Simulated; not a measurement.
Molecular dynamics, with input and output: CH$_{6}$AsCu

CH$_{6}$AsCu (Cu(AsH3)Me), computed with RKS revPBE/6-31G*.

The geometry comes from this level: B3LYP-D4/def2-SVP. Figures and captions count atoms from 1; the log counts them from 0 in places.

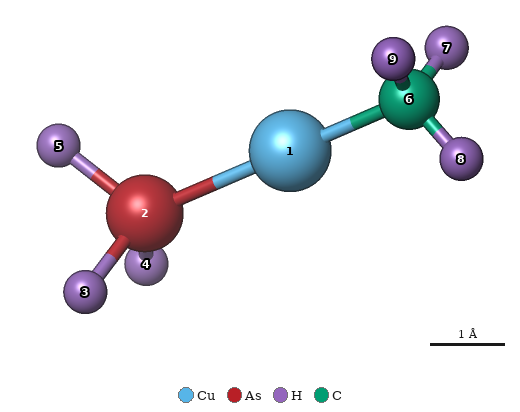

**Figure 1.** The starting structure (ball-and-stick view, seen at a tilt; atoms are numbered from 1 in the order of the input). Sticks mark near contacts.

### Summary

```csv
quantity,value
outcome,finished
mean temperature over the second half,491 K
trajectory,"15 steps, 15 fs"
ensemble,nve
temperature in the input,1000 K
time step,1 fs
potential energy (last step),−106592.2400 eV
SCF solution under orbital rotations (last step),stable
largest force (length of the vector) (last step),3.639 eV/Å
dipole moment (last step),3.70 D
hardware,"4 threads of INTEL XEON PLATINUM @ 2.30GHz, 23 GiB of memory available, shared host"
wall time,9.5 s (CPU time 33 s)
peak memory,0.36 GiB
```

### Notes

So short a trajectory is not equilibrated.

### Input file
```yaml
crystal:
  periodic: [false, false, false]
  atoms:
    - {symbol: Cu, position_ang: [-0.000691, -0.000236, -0.313109]}
    - {symbol: As, position_ang: [-0.010995, -0.026512, 2.039271]}
    - {symbol: H, position_ang: [1.287043, -0.155850, 2.816544]}
    - {symbol: H, position_ang: [-0.769726, -1.097822, 2.802511]}
    - {symbol: H, position_ang: [-0.557180, 1.154327, 2.822260]}
    - {symbol: C, position_ang: [0.010951, 0.027036, -2.242063]}
    - {symbol: H, position_ang: [-1.015771, 0.034193, -2.648391]}
    - {symbol: H, position_ang: [0.527301, -0.858869, -2.651774]}
    - {symbol: H, position_ang: [0.529078, 0.923743, -2.625240]}
basis:
  gaussian: {orbitals: "6-31G*"}
hamiltonian: {xc: {name: revPBE}}
md: {timestep: 1 fs, n_steps: 15, ensemble: nve, temperature: 1000, initial_velocities: maxwell_boltzmann, seed: 532}
scf: {omitted_lower_state_checks: [starts]}
```

Run as:
```bash
dft run in.yaml --threads 4 --pin off --events-out ev --progress --plain --max-ram 3916MiB
```

### What the program printed
```
Functional definition: revPBE
  name "revPBE"
  cite "Zhang & Yang, Phys. Rev. Lett. 80, 890 (1998) doi:10.1103/PhysRevLett.80.890"
  cite "Perdew, Burke & Ernzerhof, Phys. Rev. Lett. 77, 3865 (1996) doi:10.1103/PhysRevLett.77.3865"
  parameter kappa = 1.245
  parameter beta = 0.06672455060314922
  exchange = pbe_x(kappa = kappa, mu = beta*pi^2/3)
  correlation = pbe_c(beta = beta)
these checks for a lower state are left out or cut short: starts
1176 factors; their error is unknown
mean field evaluation 1: about -106583.4236 eV, gradient 6.5e1 eV
mean field evaluation 2: about -105571.6101 eV, gradient 4.5e2 eV
mean field evaluation 4: about -106590.2764 eV, gradient 3.5e1 eV
mean field evaluation 8: about -106592.6938 eV, gradient 2.1e0 eV
mean field evaluation 16: about -106592.6251 eV, gradient 1.7e-2 eV
mean field -106592.62506613 eV, -3917.2067201039 hartree, gradient 4.6e-5 eV, S^2 0.000000; 0 other end points of the search recorded, 0 dependent functions left out
the calculation of the forces begins
reference -106592.62512263 eV, -3917.2067221805 hartree; 37, 37 occupied and 61, 61 virtual orbitals, 1176 factors
md step     0: t =     0.00 fs  T =  1000.0 K  F+E_penalty+E_count = -106592.62506613 eV  E_kin = 0.904820 eV  conserved = -106591.72024613 eV  (30 SCF iters)
these checks for a lower state are left out or cut short: starts, cluster_reference, orbital_swaps, neighbouring_geometries, increment
1176 factors; their error is unknown
mean field -106592.53070124 eV, -3917.2032522583 hartree, gradient 1.5e-5 eV, S^2 0.000000; 0 other end points of the search recorded, 0 dependent functions left out
[... from here on the field's lines of each further geometry are left out, up to the last ...]
md step     1: t =     1.00 fs  T =   901.0 K  F+E_penalty+E_count = -106592.53070124 eV  E_kin = 0.815217 eV  conserved = -106591.71548452 eV  (30 SCF iters)
md step     2: t =     2.00 fs  T =   725.9 K  F+E_penalty+E_count = -106592.36338110 eV  E_kin = 0.656780 eV  conserved = -106591.70660109 eV  (30 SCF iters)
md step     3: t =     3.00 fs  T =   603.6 K  F+E_penalty+E_count = -106592.25090961 eV  E_kin = 0.546111 eV  conserved = -106591.70479813 eV  (30 SCF iters)
md step     4: t =     4.00 fs  T =   567.1 K  F+E_penalty+E_count = -106592.22297529 eV  E_kin = 0.513148 eV  conserved = -106591.70982745 eV  (31 SCF iters)
md step     5: t =     5.00 fs  T =   548.4 K  F+E_penalty+E_count = -106592.20941897 eV  E_kin = 0.496201 eV  conserved = -106591.71321802 eV  (31 SCF iters)
md step     6: t =     6.00 fs  T =   490.0 K  F+E_penalty+E_count = -106592.15586899 eV  E_kin = 0.443398 eV  conserved = -106591.71247140 eV  (31 SCF iters)
md step     7: t =     7.00 fs  T =   399.2 K  F+E_penalty+E_count = -106592.07032057 eV  E_kin = 0.361223 eV  conserved = -106591.70909730 eV  (31 SCF iters)
md step     8: t =     8.00 fs  T =   331.4 K  F+E_penalty+E_count = -106592.00495018 eV  E_kin = 0.299861 eV  conserved = -106591.70508881 eV  (31 SCF iters)
md step     9: t =     9.00 fs  T =   347.0 K  F+E_penalty+E_count = -106592.01884434 eV  E_kin = 0.313974 eV  conserved = -106591.70487013 eV  (31 SCF iters)
md step    10: t =    10.00 fs  T =   444.2 K  F+E_penalty+E_count = -106592.11224525 eV  E_kin = 0.401911 eV  conserved = -106591.71033412 eV  (31 SCF iters)
md step    11: t =    11.00 fs  T =   542.3 K  F+E_penalty+E_count = -106592.20575416 eV  E_kin = 0.490652 eV  conserved = -106591.71510242 eV  (31 SCF iters)
md step    12: t =    12.00 fs  T =   571.2 K  F+E_penalty+E_count = -106592.23035600 eV  E_kin = 0.516864 eV  conserved = -106591.71349228 eV  (30 SCF iters)
md step    13: t =    13.00 fs  T =   552.6 K  F+E_penalty+E_count = -106592.20848433 eV  E_kin = 0.500018 eV  conserved = -106591.70846680 eV  (31 SCF iters)
md step    14: t =    14.00 fs  T =   554.6 K  F+E_penalty+E_count = -106592.21010066 eV  E_kin = 0.501857 eV  conserved = -106591.70824396 eV  (31 SCF iters)
the calculation of the forces begins
reference -106592.24004148 eV, -3917.1925707092 hartree; 37, 37 occupied and 61, 61 virtual orbitals, 1176 factors
these checks for a lower state are left out or cut short: starts
1176 factors; their error is unknown
mean field evaluation 128: about -106592.3156 eV, gradient 3.2e-1 eV
mean field -106592.23998485 eV, -3917.1925686280 hartree, gradient 1.6e-5 eV, S^2 0.000000; 0 other end points of the search recorded, 0 dependent functions left out
the calculation of the forces begins
reference -106592.24004148 eV, -3917.1925707093 hartree; 37, 37 occupied and 61, 61 virtual orbitals, 1176 factors
md step    15: t =    15.00 fs  T =   582.9 K  F+E_penalty+E_count = -106592.23998485 eV  E_kin = 0.527385 eV  conserved = -106591.71259977 eV  (32 SCF iters)
```

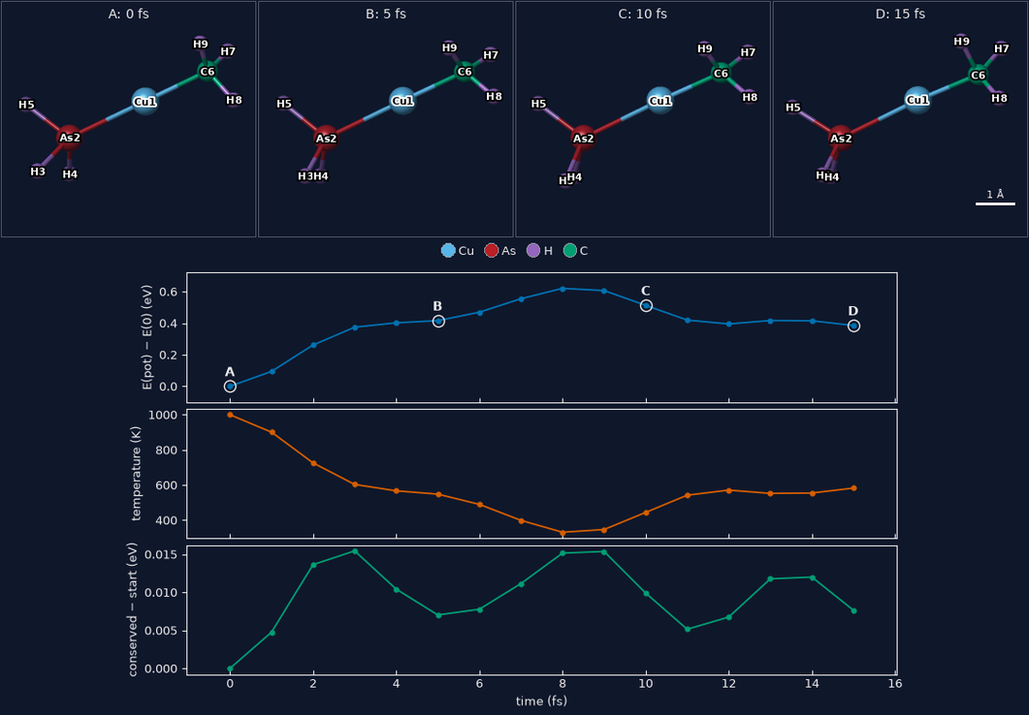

**Figure 2.** Frames of the molecular dynamics (ball-and-stick, seen at a tilt) above the curves, on which the letters mark them. The trajectory kept here has 16 frames over 15 fs. The temperature starts at 1000 K, ranges from 331 to 1000 K and averages 491 K over the second half. The potential energy ends 0.385 eV above its first value. The conserved quantity stays within 0.015 eV. After an unweighted best fit of the last frame on the first, the root-mean-square displacement is 0.22 Å, and H3 has moved furthest (0.37 Å).

```
Total energy: -106592.24004148 eV, -3917.1925707093 hartree
Atom 0 at    -0.028464     0.008691    -0.334780 Å, force    -0.548696    -0.452217     1.024759 eV/Å
Atom 1 at    -0.008654    -0.027661     2.046319 Å, force     0.441698     0.220557    -1.345829 eV/Å
Atom 2 at     1.430748    -0.375398     2.493824 Å, force    -0.126158     0.351553     0.220472 eV/Å
Atom 3 at    -0.613168    -1.000014     3.030301 Å, force    -0.374926    -0.420995     0.078450 eV/Å
Atom 4 at    -0.349200     1.201974     2.915518 Å, force     0.316473    -0.016853     0.012521 eV/Å
Atom 5 at     0.067702    -0.041235    -2.184585 Å, force     0.098648     3.592748     0.570805 eV/Å
Atom 6 at    -0.840179     0.118507    -2.781602 Å, force    -0.376460    -0.929413    -0.108287 eV/Å
Atom 7 at     0.809053    -0.680304    -2.613424 Å, force     0.526327    -0.836245    -0.728954 eV/Å
Atom 8 at     0.464110     1.071098    -2.371281 Å, force     0.043095    -1.509135     0.276063 eV/Å
Dipole moment:     0.027058     0.068894     0.767115 e Å
Checks for a lower state left out: starts
```

### Trajectory as extended XYZ (Å, eV, eV/Å), 16 frames, from step=0 to step=15
```
9
Properties=species:S:1:pos:R:3:forces:R:3 step=0 time_fs=0.0 energy=-106592.62507 temperature=1000.0
Cu   -0.0007   -0.0002   -0.3131   -0.0005  -0.0016   0.1578
As   -0.0110   -0.0265    2.0393    0.0074   0.0188  -1.6228
H     1.2870   -0.1558    2.8165    0.2602  -0.0262   0.1941
H    -0.7697   -1.0978    2.8025   -0.1530  -0.2160   0.1898
H    -0.5572    1.1543    2.8223   -0.1093   0.2365   0.1955
C     0.0110    0.0270   -2.2421   -0.0065  -0.0154   1.1926
H    -1.0158    0.0342   -2.6484   -0.0555   0.0009  -0.1025
H     0.5273   -0.8589   -2.6518    0.0284  -0.0473  -0.1026
H     0.5291    0.9237   -2.6252    0.0287   0.0502  -0.1019
9
Properties=species:S:1:pos:R:3:forces:R:3 step=1 time_fs=1.0 energy=-106592.53070 temperature=901.0
Cu   -0.0022    0.0009   -0.3150   -0.0885  -0.1284   0.1813
As   -0.0104   -0.0263    2.0411   -0.6424  -0.0453  -2.0594
H     1.2715   -0.1980    2.7612    0.9105   0.0181   0.6108
H    -0.7501   -1.0897    2.8348   -0.1958  -0.2262   0.1133
H    -0.5687    1.1514    2.8123   -0.0259   0.3061   0.2900
C     0.0106    0.0213   -2.2420    0.6215   1.2911   1.5720
H    -0.9883   -0.0091   -2.6622   -0.6698   0.3300  -0.3306
H     0.5190   -0.8205   -2.6698    0.7092  -0.9471  -0.3928
H     0.5745    0.9464   -2.5815   -0.6188  -0.5982   0.0154
9
Properties=species:S:1:pos:R:3:forces:R:3 step=2 time_fs=2.0 energy=-106592.36338 temperature=725.9
Cu   -0.0037    0.0020   -0.3169   -0.1677  -0.2516   0.2019
As   -0.0099   -0.0261    2.0427   -1.2169  -0.0858  -2.3138
H     1.2647   -0.2400    2.7116    1.4255   0.0429   0.9112
H    -0.7323   -1.0838    2.8683   -0.2067  -0.1883   0.0070
H    -0.5804    1.1514    2.8051    0.0830   0.3212   0.3466
C     0.0108    0.0166   -2.2406    1.0420   2.0901   1.8757
H    -0.9673   -0.0492   -2.6792   -1.0473   0.6035  -0.4562
H     0.5175   -0.7911   -2.6916    1.2110  -1.5154  -0.5724
H     0.6140    0.9634   -2.5376   -1.1228  -1.0165  -0.0001
9
Properties=species:S:1:pos:R:3:forces:R:3 step=3 time_fs=3.0 energy=-106592.25091 temperature=603.6
Cu   -0.0053    0.0031   -0.3187   -0.2368  -0.3684   0.2307
As   -0.0096   -0.0259    2.0441   -1.4898  -0.1406  -2.3020
H     1.2716   -0.2816    2.6708    1.5885   0.0931   1.0025
H    -0.7165   -1.0797    2.9018   -0.1897  -0.1141  -0.1187
H    -0.5913    1.1545    2.8012    0.2098   0.2842   0.3642
C     0.0118    0.0136   -2.2377    1.2589   1.9942   1.7358
H    -0.9563   -0.0836   -2.7006   -0.9810   0.8236  -0.3822
H     0.5275   -0.7763   -2.7188    1.2595  -1.4147  -0.4130
H     0.6427    0.9706   -2.4938   -1.4196  -1.1572  -0.1173
9
Properties=species:S:1:pos:R:3:forces:R:3 step=4 time_fs=4.0 energy=-106592.22297 temperature=567.1
Cu   -0.0069    0.0041   -0.3205   -0.2957  -0.4768   0.2777
As   -0.0094   -0.0257    2.0451   -1.3657  -0.2453  -2.0426
H     1.2936   -0.3222    2.6396    1.3249   0.2078   0.8844
H    -0.7025   -1.0767    2.9341   -0.1531  -0.0216  -0.2496
H    -0.6002    1.1604    2.8008    0.3408   0.2084   0.3486
C     0.0138    0.0122   -2.2335    1.2929   1.1376   1.1141
H    -0.9547   -0.1100   -2.7256   -0.5246   0.9998  -0.1166
H     0.5497   -0.7750   -2.7500    0.8743  -0.7764   0.0785
H     0.6579    0.9668   -2.4510   -1.4938  -1.0334  -0.2945
9
Properties=species:S:1:pos:R:3:forces:R:3 step=5 time_fs=5.0 energy=-106592.20942 temperature=548.4
Cu   -0.0085    0.0050   -0.3222   -0.3449  -0.5745   0.3459
As   -0.0095   -0.0255    2.0458   -0.9487  -0.3925  -1.6493
H     1.3284   -0.3609    2.6169    0.7644   0.3813   0.6475
H    -0.6900   -1.0739    2.9641   -0.1084   0.0695  -0.3706
H    -0.6059    1.1682    2.8037    0.4611   0.1119   0.3087
C     0.0168    0.0117   -2.2283    1.1190  -0.0337   0.3247
H    -0.9582   -0.1269   -2.7517    0.0717   1.1190   0.2330
H     0.5802   -0.7811   -2.7805    0.3223  -0.0305   0.6612
H     0.6587    0.9531   -2.4111   -1.3363  -0.6505  -0.5011
9
Properties=species:S:1:pos:R:3:forces:R:3 step=6 time_fs=6.0 energy=-106592.15587 temperature=490.0
Cu   -0.0102    0.0059   -0.3239   -0.3848  -0.6580   0.4317
As   -0.0096   -0.0254    2.0463   -0.4314  -0.5387  -1.2493
H     1.3704   -0.3960    2.6003    0.1228   0.5702   0.3968
H    -0.6785   -1.0704    2.9905   -0.0674   0.1426  -0.4687
H    -0.6071    1.1771    2.8096    0.5596   0.0115   0.2539
C     0.0207    0.0112   -2.2229    0.7413  -1.2080  -0.3253
H    -0.9609   -0.1331   -2.7757    0.5736   1.1581   0.5491
H     0.6137   -0.7875   -2.8046   -0.1676   0.5297   1.1221
H     0.6468    0.9331   -2.3760   -0.9461  -0.0074  -0.7103
9
Properties=species:S:1:pos:R:3:forces:R:3 step=7 time_fs=7.0 energy=-106592.07032 temperature=399.2
Cu   -0.0120    0.0066   -0.3256   -0.4152  -0.7217   0.5273
As   -0.0098   -0.0254    2.0467    0.0424  -0.6417  -0.9229
H     1.4137   -0.4255    2.5875   -0.4395   0.7317   0.1934
H    -0.6677   -1.0655    3.0124   -0.0395   0.1855  -0.5339
H    -0.6030    1.1861    2.8179    0.6308  -0.0799   0.1930
C     0.0253    0.0097   -2.2177    0.2528  -2.2385  -0.7146
H    -0.9582   -0.1282   -2.7943    0.8585   1.1048   0.7584
H     0.6457   -0.7889   -2.8180   -0.5059   0.8349   1.3854
H     0.6258    0.9131   -2.3476   -0.3844   0.8250  -0.8860
9
Properties=species:S:1:pos:R:3:forces:R:3 step=8 time_fs=8.0 energy=-106592.00495 temperature=331.4
Cu   -0.0138    0.0072   -0.3271   -0.4366  -0.7598   0.6232
As   -0.0100   -0.0254    2.0470    0.4178  -0.6820  -0.7003
H     1.4527   -0.4481    2.5766   -0.8579   0.8448   0.0526
H    -0.6573   -1.0589    3.0292   -0.0313   0.1912  -0.5597
H    -0.5929    1.1943    2.8280    0.6732  -0.1530   0.1335
C     0.0300    0.0064   -2.2132   -0.1260  -2.8949  -0.8449
H    -0.9472   -0.1128   -2.8057    0.8836   0.9608   0.8240
H     0.6729   -0.7822   -2.8182   -0.6773   0.9094   1.4497
H     0.6011    0.9009   -2.3278    0.1546   1.5836  -0.9781
9
Properties=species:S:1:pos:R:3:forces:R:3 step=9 time_fs=9.0 energy=-106592.01884 temperature=347.0
Cu   -0.0157    0.0078   -0.3286   -0.4509  -0.7679   0.7099
As   -0.0102   -0.0256    2.0471    0.6969  -0.6604  -0.5840
H     1.4835   -0.4626    2.5662   -1.1305   0.9071  -0.0331
H    -0.6471   -1.0505    3.0407   -0.0460   0.1572  -0.5428
H    -0.5763    1.2011    2.8395    0.6879  -0.2022   0.0816
C     0.0347    0.0008   -2.2093   -0.1301  -2.7949  -0.7354
H    -0.9278   -0.0881   -2.8092    0.6411   0.7400   0.7255
H     0.6935   -0.7669   -2.8044   -0.6720   0.7733   1.3192
H     0.5779    0.9040   -2.3173    0.4038   1.8478  -0.9408
9
Properties=species:S:1:pos:R:3:forces:R:3 step=10 time_fs=10.0 energy=-106592.11224 temperature=444.2
Cu   -0.0176    0.0082   -0.3299   -0.4613  -0.7456   0.7811
As   -0.0103   -0.0258    2.0472    0.8978  -0.5865  -0.5651
H     1.5035   -0.4684    2.5555   -1.2763   0.9240  -0.0761
H    -0.6374   -1.0405    3.0469   -0.0838   0.0853  -0.4835
H    -0.5531    1.2059    2.8517    0.6772  -0.2243   0.0415
C     0.0392   -0.0070   -2.2059    0.2587  -1.7489  -0.3710
H    -0.9022   -0.0563   -2.8058    0.1606   0.4710   0.4625
H     0.7077   -0.7441   -2.7780   -0.4570   0.4189   0.9815
H     0.5586    0.9247   -2.3158    0.2840   1.4062  -0.7709
9
Properties=species:S:1:pos:R:3:forces:R:3 step=11 time_fs=11.0 energy=-106592.20575 temperature=542.3
Cu   -0.0196    0.0085   -0.3312   -0.4714  -0.6974   0.8353
As   -0.0102   -0.0261    2.0473    1.0307  -0.4714  -0.6298
H     1.5113   -0.4654    2.5441   -1.3103   0.9004  -0.0851
H    -0.6285   -1.0298    3.0486   -0.1417  -0.0183  -0.3864
H    -0.5234    1.2086    2.8643    0.6439  -0.2195   0.0153
C     0.0439   -0.0163   -2.2029    0.6872  -0.0508   0.2452
H    -0.8751   -0.0201   -2.7979   -0.4441   0.1943   0.0897
H     0.7176   -0.7174   -2.7423    0.0023  -0.1559   0.4348
H     0.5419    0.9589   -2.3217    0.0035   0.5186  -0.5189
9
Properties=species:S:1:pos:R:3:forces:R:3 step=12 time_fs=12.0 energy=-106592.23036 temperature=571.2
Cu   -0.0217    0.0087   -0.3323   -0.4843  -0.6332   0.8777
As   -0.0100   -0.0264    2.0472    1.0866  -0.3244  -0.7607
H     1.5065   -0.4537    2.5318   -1.2330   0.8365  -0.0637
H    -0.6209   -1.0192    3.0465   -0.2129  -0.1414  -0.2620
H    -0.4876    1.2092    2.8771    0.5902  -0.1902   0.0027
C     0.0492   -0.0256   -2.1997    0.7537   1.7500   0.9508
H    -0.8522    0.0180   -2.7892   -0.9461  -0.0642  -0.2570
H     0.7274   -0.6921   -2.7023    0.6434  -0.8524  -0.2347
H     0.5254    0.9980   -2.3326   -0.1975  -0.3808  -0.2530
9
Properties=species:S:1:pos:R:3:forces:R:3 step=13 time_fs=13.0 energy=-106592.20848 temperature=552.6
Cu   -0.0239    0.0088   -0.3333   -0.5020  -0.5649   0.9179
As   -0.0097   -0.0268    2.0470    1.0359  -0.1538  -0.9379
H     1.4899   -0.4341    2.5189   -1.0275   0.7277  -0.0095
H    -0.6154   -1.0099    3.0420   -0.2861  -0.2653  -0.1278
H    -0.4461    1.2079    2.8899    0.5176  -0.1415   0.0012
C     0.0551   -0.0335   -2.1957    0.4293   3.1360   1.3795
H    -0.8385    0.0555   -2.7829   -1.1033  -0.3222  -0.4176
H     0.7435   -0.6750   -2.6647    1.1714  -1.3764  -0.7853
H     0.5069    1.0335   -2.3458   -0.2353  -1.0395  -0.0205
9
Properties=species:S:1:pos:R:3:forces:R:3 step=14 time_fs=14.0 energy=-106592.21010 temperature=554.6
Cu   -0.0261    0.0088   -0.3341   -0.5244  -0.5026   0.9653
As   -0.0092   -0.0272    2.0467    0.8338   0.0317  -1.1402
H     1.4635   -0.4074    2.5060   -0.6655   0.5668   0.0836
H    -0.6126   -1.0032    3.0362   -0.3457  -0.3664  -0.0066
H    -0.3997    1.2053    2.9027    0.4263  -0.0808   0.0064
C     0.0614   -0.0389   -2.1907    0.1076   3.7485   1.2216
H    -0.8352    0.0900   -2.7806   -0.8563  -0.6136  -0.3379
H     0.7707   -0.6711   -2.6345    1.1626  -1.3770  -0.9503
H     0.4862    1.0590   -2.3593   -0.1384  -1.4066   0.1581
9
Properties=species:S:1:pos:R:3:forces:R:3 step=15 time_fs=15.0 energy=-106592.23998 temperature=582.9
Cu   -0.0285    0.0087   -0.3348   -0.5487  -0.4522   1.0248
As   -0.0087   -0.0277    2.0463    0.4417   0.2206  -1.3458
H     1.4307   -0.3754    2.4938   -0.1262   0.3516   0.2205
H    -0.6132   -1.0000    3.0303   -0.3749  -0.4210   0.0785
H    -0.3492    1.2020    2.9155    0.3165  -0.0169   0.0125
C     0.0677   -0.0412   -2.1846    0.0986   3.5927   0.5708
H    -0.8402    0.1185   -2.7816   -0.3765  -0.9294  -0.1083
H     0.8091   -0.6803   -2.6134    0.5263  -0.8362  -0.7290
H     0.4641    1.0711   -2.3713    0.0431  -1.5091   0.2761
```

Hardware used: 4 threads of Intel Xeon Platinum 8581C. The machine was shared with other jobs. The program was a development build.
